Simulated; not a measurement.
# YCo₅: magnetic order against temperature

YCo₅, hexagonal, space group P6/mmm (No. 191), with a = 4.942 Å and c = 3.976 Å. Classical Heisenberg spins (480 of them), simulated by Monte Carlo with exchange couplings computed with PBEsol.

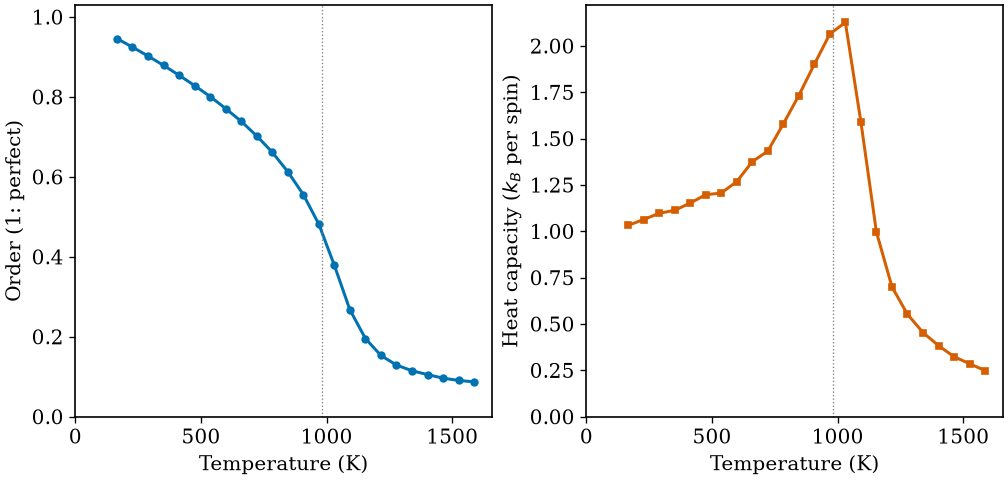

The heat capacity peaks near 981 K, where the ferromagnetic order breaks down; the grid of temperatures makes this uncertain by some 62 K. Mean-field theory with the same couplings puts the transition at 1379 K, about 40 % higher, because it leaves out the fluctuations of neighbouring spins. Couplings and temperature belong to the order that was computed; the real material may order differently. Above the peak a little order remains because the simulated piece of crystal is finite, and the scatter of the points is statistical. Towards low temperature the heat capacity tends to one k_B per spin, not to zero: the spins are classical vectors.

The run (SCF, exchange couplings and bands, from a saved state, PBEsol, spin-polarised, YCo5, 6 atoms, k-mesh 10×10×10, cutoff 420 eV) took 35 min on 8 threads of Intel Xeon at 2.70GHz, shared host. The earlier runs whose files it reads are not counted.
